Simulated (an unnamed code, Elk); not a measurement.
# Optical response of a layer of CdCl2 (model structure), part 2 of 2

Aim: how much light one layer of CdCl2 (model structure) absorbs, and at which energies. The cell was made here by substitution or stacking, whether or not such a phase is known. The cell is first relaxed with the unnamed code.

Elk 11.2.3 (patched build); DFT, PBE, all-electron APW+lo, Dirac cores, scalar-relativistic bands, independent-particle optical response without local fields.

So far: The starting structure; Relaxation.

## 3. Ground state

The self-consistent density comes first; it also tells whether there is a gap, which decides the occupations and the need for a Drude term.

This step: DFT, PBE, all-electron APW+lo, Dirac cores, scalar-relativistic bands, ground state (Elk 11.2.3 (patched build)).

The cell differs from the one that the last finished run ended in (c 29.459 → 18.668 Å).

File elk.in:

```
tasks
  0
  120

xctype
  20

nempty
  30

lorbcnd
  .true.

rgkmax
  7.0

swidth
  0.0018375

maxscl
  100

epsengy
  1e-05

sppath
  './'

avec
  7.700279085614 0.000000000000 0.000000000000
  0.000000000000 7.700279085614 0.000000000000
  0.000000000000 0.000000000000 35.276462431452

atoms
  2
  'Cd.in'
  1
  1.000000000000 0.000000000000 0.500000000000   0.000 0.000 0.000
  'Cl.in'
  2
  0.500000000000 1.000000000000 0.578401345700   0.000 0.000 0.000
  1.000000000000 0.500000000000 0.421598654300   0.000 0.000 0.000

ngridk
  14 14 1
```

On the command line:

```
$ OMP_NUM_THREADS=4 elk
```

Numbers of over 12 decimals in the logs are rounded to 6 here.

The log of the run:

```text
┌─────────────────────────┐
│ Elk code version 11.2.3 │
└─────────────────────────┘

All units are atomic (Hartree, Bohr, etc.)

┌─────────────────────────────────────────────────┐
│ Ground-state run starting from atomic densities │
└─────────────────────────────────────────────────┘

Lattice vectors :
   7.700279086       0.000000000       0.000000000
   0.000000000       7.700279086       0.000000000
   0.000000000       0.000000000       35.27646243

Reciprocal lattice vectors :
  0.8159685172       0.000000000       0.000000000
   0.000000000      0.8159685172       0.000000000
   0.000000000       0.000000000      0.1781126812

Unit cell volume      :    2091.693076
Brillouin zone volume :   0.1185882462

Muffin-tin inner radius fraction :   0.1000000000E-01

Nuclei treated as point charges

Species : 1 (Cd)
 parameters loaded from : Cd.in
 name : cadmium
 nuclear charge    :   -48.00000000
 electronic charge :    48.00000000
 atomic mass :    204912.7176
 muffin-tin radius :    2.540713388
 number of radial points in muffin-tin :   1193
 inner part over the whole radius :   0.9905334142E-02
 number on inner part of muffin-tin    :    849
 approximate nuclear radius :   0.8708852602E-04
 number of mesh points to nuclear radius :    427
 atomic positions (lattice), magnetic fields (Cartesian) :
  1 :   0.00000000  0.00000000  0.00000000    0.00000000  0.00000000  0.00000000

Species : 2 (Cl)
 parameters loaded from : Cl.in
 name : chlorine
 nuclear charge    :   -17.00000000
 electronic charge :    17.00000000
 atomic mass :    64626.86550
 muffin-tin radius :    2.149834405
 number of radial points in muffin-tin :    793
 inner part over the whole radius :   0.9868952320E-02
 number on inner part of muffin-tin    :    554
 approximate nuclear radius :   0.6305718926E-04
 number of mesh points to nuclear radius :    253
 atomic positions (lattice), magnetic fields (Cartesian) :
  1 :   0.50000000  0.00000000  0.07840135    0.00000000  0.00000000  0.00000000
  2 :   0.00000000  0.50000000  0.92159865    0.00000000  0.00000000  0.00000000

Total number of atoms per unit cell :    3
Total muffin-tin volume :    151.9401251
 ratio of muffin-tin to unit cell volume :   0.7263978011E-01

Spin treatment :
 spin-unpolarised

Number of Bravais lattice symmetries :   16
Number of crystal symmetries         :    8
Crystal has no inversion symmetry
Complex Hermitian eigensolver will be used

k-point grid :     14    14     1
k-point offset :    0.000000000       0.000000000       0.000000000
k-point set is reduced with full crystal symmetry group
Total number of k-points :       36

Muffin-tin radius times maximum |G+k| :    7.000000000
 using average radius
Maximum |G+k| for APW functions       :    3.070003896
Maximum (1/2)|G+k|²                   :    4.712461961
Maximum |G| for potential and density :    12.00000000
Constant for pseudocharge density :    8
 order of it for each species :   15  15
 order of it for pair densities of each species (exact exchange by exxq0 0: 15) :   12   8
Radial integration step length :    1

G-vector grid sizes :     30    30   135
Number of G-vectors :    61095

Maximum angular momentum used for
 APW functions            :    8
 outer part of muffin-tin :    6
 inner part of muffin-tin :    2

Total nuclear charge    :   -82.00000000
Total core charge       :    50.00000000
Total valence charge    :    32.00000000
Total excess charge     :    0.000000000
Total electronic charge :    82.00000000

Effective Wigner radius, rₛ :    1.826130593

Number of empty states         :     90
Total number of valence states :    107
Total number of core states    :     50

Conduction state local-orbitals added automatically
Third-order local-orbitals added for an l without core states : F
Total number of local-orbitals :    174

Exchange-correlation functional :     20     0     0
 Perdew-Burke-Ernzerhof, Phys. Rev. Lett. 77, 3865 (1996)
 gradient requirement :    1
 generalised gradient approximation (GGA)

Smearing type :    3
 Fermi-Dirac
Smearing width :   0.1837500000E-02
Effective electronic temperature (K) :    580.2366081

Mixing type :    3
 Broyden mixing, J. Phys. A: Math. Gen. 17, L317 (1984)

Kohn-Sham potential initialised from atomic data

┌──────────────────────────────┐
│ Self-consistent loop started │
└──────────────────────────────┘

┌─────────────────┐
│ Loop number : 1 │
└─────────────────┘

Energies :
 Fermi                       :    -0.230188
 sum of occupied eigenvalues :     -3906.3623053640
 electron kinetic            :      6795.2020025662
 core electron kinetic       :      6571.8688438717
 Coulomb                     :     -13103.243282834
 Coulomb potential           :     -10430.628270454
 nuclear-nuclear             :      759.72078762154
 electron-nuclear            :     -17298.302280266
 Hartree                     :      3435.3382098108
 Madelung                    :     -7887.9291476066
 xc potential                :     -270.93603747593
 exchange                    :     -207.28103093369
 correlation                 :     -3.892608
 electron entropic           :    -0.43307560833614E-11
 total energy                :     -6519.2149188983

Density of states at Fermi energy :   0.5444769318E-07
 (states/Hartree/unit cell)

Estimated indirect band gap :   0.1602780120
 from k-point 1 to k-point 1
Estimated direct band gap   :   0.1602780120
 at k-point 1

Charges :
 core                        :    50.00000000
 valence                     :    32.00000000
 interstitial                :    4.478831008
 muffin-tins (core leakage)
  species : 1 (Cd)
   atom 1                    :    46.22106756     (  0.3456500176E-03)
  species : 2 (Cl)
   atom 1                    :    15.65005072     (  0.2173189212E-04)
   atom 2                    :    15.65005072     (  0.2173189212E-04)
 total in muffin-tins        :    77.52116899
 total calculated charge     :    81.99929684
 total charge                :    82.00000000
 error                       :   0.7031624509E-03

┌─────────────────┐
│ Loop number : 2 │
└─────────────────┘

Energies :
 Fermi                       :    -0.229838
 sum of occupied eigenvalues :     -3906.3958638671
 electron kinetic            :      6795.0833083713
 core electron kinetic       :      6571.7496213556
 Coulomb                     :     -13103.264529838
 Coulomb potential           :     -10430.504786508
 nuclear-nuclear             :      759.72078762154
 electron-nuclear            :     -17298.467799192
 Hartree                     :      3435.4824817333
 Madelung                    :     -7888.0121365834
 xc potential                :     -270.97438573000
 exchange                    :     -207.28139820918
 correlation                 :     -3.892670
 electron entropic           :    -0.43323347118336E-11
 total energy                :     -6519.3552899953

Density of states at Fermi energy :   0.5444762690E-07
 (states/Hartree/unit cell)

Estimated indirect band gap :   0.1599103536
 from k-point 1 to k-point 1
Estimated direct band gap   :   0.1599103536
 at k-point 1

Charges :
 core                        :    50.00000000
 valence                     :    32.00000000
 interstitial                :    4.481046051
 muffin-tins (core leakage)
  species : 1 (Cd)
   atom 1                    :    46.22549521     (  0.3453004493E-03)
  species : 2 (Cl)
   atom 1                    :    15.64672937     (  0.2174456480E-04)
   atom 2                    :    15.64672937     (  0.2174456480E-04)
 total in muffin-tins        :    77.51895395
 total calculated charge     :    81.99929687
 total charge                :    82.00000000
 error                       :   0.7031309208E-03

RMS change in Kohn-Sham potential (target) :   0.3261034019     (  0.1000000000E-05)
Absolute change in total energy (target)   :   0.1403710969     (  0.1000000000E-04)

[... 13 loops left out ...]

┌──────────────────┐
│ Loop number : 16 │
└──────────────────┘

Energies :
 Fermi                       :    -0.178163
 sum of occupied eigenvalues :     -3905.1986483909
 electron kinetic            :      6794.9528448742
 core electron kinetic       :      6571.0429044220
 Coulomb                     :     -13102.941196577
 Coulomb potential           :     -10425.329133799
 nuclear-nuclear             :      759.72078762154
 electron-nuclear            :     -17302.968405343
 Hartree                     :      3440.3064211449
 Madelung                    :     -7890.2766296776
 xc potential                :     -274.82235946634
 exchange                    :     -207.24631429392
 correlation                 :     -3.894670
 electron entropic           :    -0.44233054998598E-11
 total energy                :     -6519.1293364291

Density of states at Fermi energy :   0.5445093734E-07
 (states/Hartree/unit cell)

Estimated indirect band gap :   0.1341675923
 from k-point 1 to k-point 1
Estimated direct band gap   :   0.1341675923
 at k-point 1

Charges :
 core                        :    50.00000000
 valence                     :    32.00000000
 interstitial                :    4.557566405
 muffin-tins (core leakage)
  species : 1 (Cd)
   atom 1                    :    46.44009571     (  0.3342054963E-03)
  species : 2 (Cl)
   atom 1                    :    15.50116894     (  0.2206816301E-04)
   atom 2                    :    15.50116894     (  0.2206816301E-04)
 total in muffin-tins        :    77.44243360
 total calculated charge     :    81.99929818
 total charge                :    82.00000000
 error                       :   0.7018199767E-03

RMS change in Kohn-Sham potential (target) :   0.2615873895E-07 (  0.1000000000E-05)
Absolute change in total energy (target)   :   0.1282714948E-05 (  0.1000000000E-04)

Convergence targets achieved

┌──────────────────┐
│ Loop number : 17 │
└──────────────────┘

Energies :
 Fermi                       :    -0.178163
 sum of occupied eigenvalues :     -3905.1986480566
 electron kinetic            :      6794.9528453750
 core electron kinetic       :      6571.0429047818
 Coulomb                     :     -13102.941196706
 Coulomb potential           :     -10425.329133781
 nuclear-nuclear             :      759.72078762154
 electron-nuclear            :     -17302.968405598
 Hartree                     :      3440.3064212713
 Madelung                    :     -7890.2766298153
 xc potential                :     -274.82235965095
 exchange                    :     -207.24631429504
 correlation                 :     -3.894670
 electron entropic           :    -0.44233054998598E-11
 total energy                :     -6519.1293360577

Density of states at Fermi energy :   0.5445093866E-07
 (states/Hartree/unit cell)

Estimated indirect band gap :   0.1341675831
 from k-point 1 to k-point 1
Estimated direct band gap   :   0.1341675831
 at k-point 1

Charges :
 core                        :    50.00000000
 valence                     :    32.00000000
 interstitial                :    4.557566373
 muffin-tins (core leakage)
  species : 1 (Cd)
   atom 1                    :    46.44009572     (  0.3342054959E-03)
  species : 2 (Cl)
   atom 1                    :    15.50116895     (  0.2206816267E-04)
   atom 2                    :    15.50116895     (  0.2206816267E-04)
 total in muffin-tins        :    77.44243363
 total calculated charge     :    81.99929818
 total charge                :    82.00000000
 error                       :   0.7018199935E-03

┌──────────────────────────────┐
│ Self-consistent loop stopped │
└──────────────────────────────┘

Warning : core states of species 1 leak from the muffin-tin :   0.3342054959E-03

Warning : the occupied levels lie far from the species files' linearisation energy :   0.4927465605

Wrote STATE.OUT
```

Read-outs, printed or worked out from the files:

| Item | Value |
| --- | --- |
| total energy | -6519 Ha |
| Fermi energy | -4.848 eV |
| DOS at the Fermi level | 2.00e-9 states/eV/cell |
| gap on the k-mesh | 3.651 eV |
| direct gap on the mesh | 3.651 eV |

There is a gap, 3.65 eV on this mesh (points off the mesh can give less), so no carriers' term is needed.

## 4. Independent particles

With the density converged, the vertical transitions are summed over the zone.

This step: DFT, PBE, all-electron APW+lo, Dirac cores, scalar-relativistic bands, independent-particle optical response without local fields (Elk 11.2.3 (patched build)).

Changes to elk.in since step 3:

```diff
@@ -1,4 +1,7 @@
 tasks
-  0
-  120
+  121
+
+optcomp
+  1 1
+  3 3
 
@@ -17,9 +20,7 @@
 swidth
-  0.0018375
+  0.0055124
 
-maxscl
-  100
-
-epsengy
-  1e-05
+wplot
+  400 100 0
+  0.0 0.55124
```

On the command line:

```
$ OMP_NUM_THREADS=4 elk
```

The log of the run:

```text
┌─────────────────────────────────┐
│ Elk code version 11.2.3 started │
└─────────────────────────────────┘

Info(readinput): the functional depends on the density's gradient
 muffin-tin radial points multiplied by    2.00000
 (not where nrmtscf is given)

┌────────────────────┐
│ Current task : 121 │
└────────────────────┘
Info(checkmt): changed muffin-tin radius of species 1 (Cd) from   2.6000 to   2.5407
Info(checkmt): changed muffin-tin radius of species 2 (Cl) from   2.2000 to   2.1498

Info(findsymcrys): atomic basis shift (lattice) :
   0.000000000       0.000000000      0.5000000000
See GEOMETRY.OUT for new atomic positions

Info(dielectric):
 dielectric tensor written to EPSILON_ij.OUT
 optical conductivity written to SIGMA_ij.OUT
 for components
  i = 1, j = 1
  i = 3, j = 3

┌──────────────────┐
│ Elk code stopped │
└──────────────────┘
```

Numbers from this step:

```
static polarisability along x : 0.9963 Å
strongest absorbance peak     : 10.24 eV
peak absorbance               : 10.25 %
```

The absorbance of the free sheet, E ∥ x has structure finer than the step of the table below, so its rows give means over 1 eV, whole bins alone (the curve runs from 0 to 15.0 eV). Peaks (eV: height): 5.4: 4.55, 8.1: 8.96, 10.2: 10.3.

Values under the direct gap are tails of Lorentzian lines. Absorbance of the free sheet, E ∥ x against photon energy; means over each step:

```csv
photon energy (eV),"absorbance of the free sheet, E ∥ x (%)"
1,0.00451
2,0.0222
3,0.118
4,1.17
5,3.03
6,3.17
7,3.45
8,7.21
9,7.11
10,8.85
11,8.79
12,5.94
13,5.54
14,4.51
```

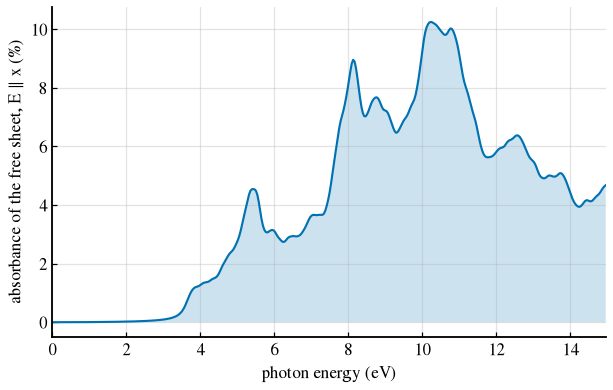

Absorbance of the free sheet, E ∥ x against photon energy.

The Im polarisability per area, E ∥ x has structure finer than the step of the table below, so its rows give means over 1 eV, whole bins alone (the curve runs from 0 to 15.0 eV). Peaks (eV: height): 5.4: 1.38, 8.1: 1.90, 10.2: 1.76.

Values under the direct gap are tails of Lorentzian lines. Im polarisability per area, E ∥ x against photon energy; means over each step:

```csv
photon energy (eV),"Im polarisability per area, E ∥ x (Å)"
1,0.00647
2,0.0168
3,0.0590
4,0.458
5,0.970
6,0.865
7,0.801
8,1.53
9,1.34
10,1.53
11,1.39
12,0.828
13,0.712
14,0.531
```

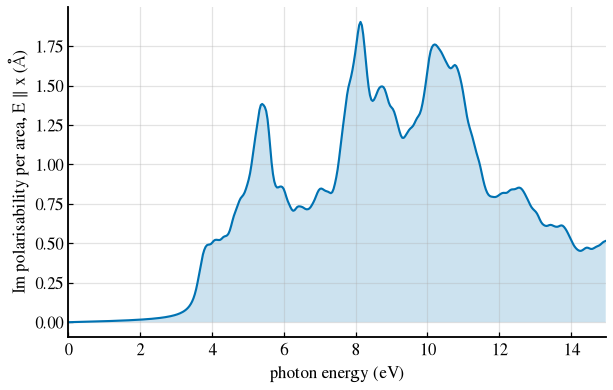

Im polarisability per area, E ∥ x, plotted against photon energy.

The Re polarisability per area, E ∥ x by photon energy:

```csv
photon energy (eV),"Re polarisability per area, E ∥ x (Å)"
0,0.996
2,1.09
4,1.43
6,0.749
8,1.07
10,0.482
12,-0.385
14,-0.457
```

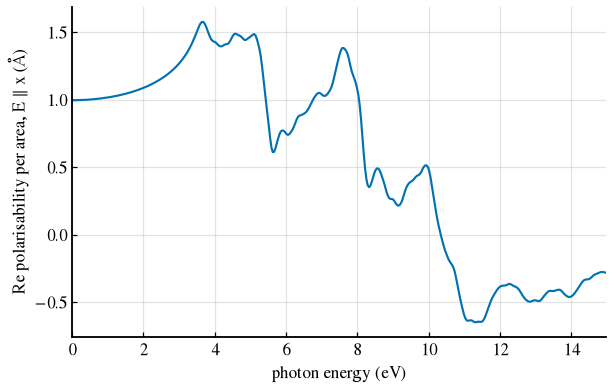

Re polarisability per area, E ∥ x against photon energy.

## 5. What came out

| Item | Value |
| --- | --- |
| static polarisability along x | 0.996 Å |
| strongest absorbance peak | 10.2 eV |
| peak absorbance | 10.3 % |

**Reading.** At this level (PBE, independent particles) the CdCl2 sheet has a static in-plane polarisability of 1.00 Å and absorbs 0.0 % of green light at normal incidence. In the base run the highest peak of the absorbance is 10.3 % of normally incident light, at 10.24 eV (E ∥ x, up to 15 eV). On the mesh the gap is 3.65 eV and the least direct gap 3.65 eV. Excitons and phonon-assisted transitions are missing, and so are local fields; PBE gaps are as a rule too small, which pulls the onset down and the polarisability up. The sum runs over mesh points, so small or evenly spaced maxima can still be ripples of the mesh. In the base run the cell is 18.7 Å high, and the in-plane polarisability is (ε − 1) times that height over 4π; a run in another cell uses its own height. Besides steps told in other documents, this task had 3 steps that ran out of time; those not told in a step above aren't shown.

[Machine, clock and banner lines and Python warnings are left out of the logs.]

[Logs are printed without paths, hosts, clocks, repeated set-up lines and the standing remarks that a program may print on its own settings, such as how far it seeks lower states.]

[Hosts, paths, dates, database ids (printed as entryN), source tags and the programs' standing remarks are cut or masked in the printed files.]
